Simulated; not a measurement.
Single-point calculation of H2O

- system: H2O
- method: RHF-CCSD(T), frozen core/def2-TZVPP

The geometry comes from this level: PBE0-D4/def2-TZVP.

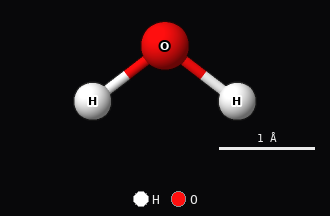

The input geometry (ball-and-stick view, seen on its broad side). Bond lengths as drawn: H–O 0.96 Å.

Input file:
```yaml
crystal:
  periodic: [false, false, false]
  atoms:
    - {symbol: H, position_ang: [0.767273, 1.936380, 1.472960]}
    - {symbol: O, position_ang: [0.065311, 1.670388, 2.070684]}
    - {symbol: H, position_ang: [-0.560820, 2.397446, 2.059075]}
basis:
  gaussian: {orbitals: def2-TZVPP}
correlation: {method: ccsd_t}
```

Machine: 5 CPU threads, shared host.

Launched with:
```bash
dft run in.yaml --threads 5 --pin off --events-out ev --progress --plain --max-ram 66560MiB --backend cpu
```

Log:
```
Functional definition: HF
  name "HF"
  cite "Fock, Z. Phys. 61, 126 (1930) doi:10.1007/BF01340294"
  parent pbe
  exchange = exact_x
  correlation = 0
361 factors; integrals over basis functions are off by at most 8.0e-4 eV
mean field evaluation 1: about -2067.9899 eV, gradient 3.3e1 eV
mean field evaluation 2: about -2067.9895 eV, gradient 3.3e1 eV
mean field evaluation 4: about -2069.7552 eV, gradient 1.4e0 eV
mean field evaluation 8: about -2069.7624 eV, gradient 2.7e-5 eV
mean field evaluation 16: about -2069.7619 eV, gradient 3.3e-1 eV
mean field -2069.76242485 eV, -76.0623661777 hartree, gradient 3.6e-6 eV, S^2 0.000000; 0 other end points of the search recorded, 0 dependent functions left out
1 core orbitals not correlated: weight in the atoms' cores, before any rotation towards them, 1.000 or more for the frozen orbitals, at most 0.000 for the correlated occupied ones
reference -2069.76242485 eV, -76.0623661777 hartree; 4, 4 occupied and 54, 54 virtual orbitals, 361 factors
second order -7.10554885 eV of doubles, -0.00000000 eV of singles
cycle   1  -7.11161500 eV  change   -6.1e-3 eV  update   4.1e-2
cycle   2  -7.24302282 eV  change   -1.3e-1 eV  update   1.1e-2
cycle   3  -7.26699219 eV  change   -2.4e-2 eV  update   4.3e-3
cycle   4  -7.26561588 eV  change    1.4e-3 eV  update   8.0e-4
cycle   5  -7.26600364 eV  change   -3.9e-4 eV  update   2.9e-4
cycle   6  -7.26607440 eV  change   -7.1e-5 eV  update   7.7e-5
cycle   7  -7.26607123 eV  change    3.2e-6 eV  update   2.6e-5
cycle   8  -7.26606769 eV  change    3.5e-6 eV  update   7.2e-6
perturbative correction -0.20740115 eV, -0.0076218518 hartree
Total energy: -2077.23589369 eV, -76.3370110919 hartree
```

Summary:

| quantity | value |
| --- | --- |
| outcome | converged |
| total energy | −2077.2359 eV |
| mean-field energy | −2069.7624 eV |
| CCSD correlation | −7.2661 eV |
| (T) correction | −0.2074 eV |
| T1 diagnostic | 0.008 |
| SCF solution under orbital rotations | stable |
| peak memory | 1.1 GiB |

Run time: the CCSD(T)/def2-TZVPP run behind this (3 atoms in its input) needed 0.45 s (wall time) on 5 threads of AMD EPYC 7R13. The machine was shared, and the program was a development build.
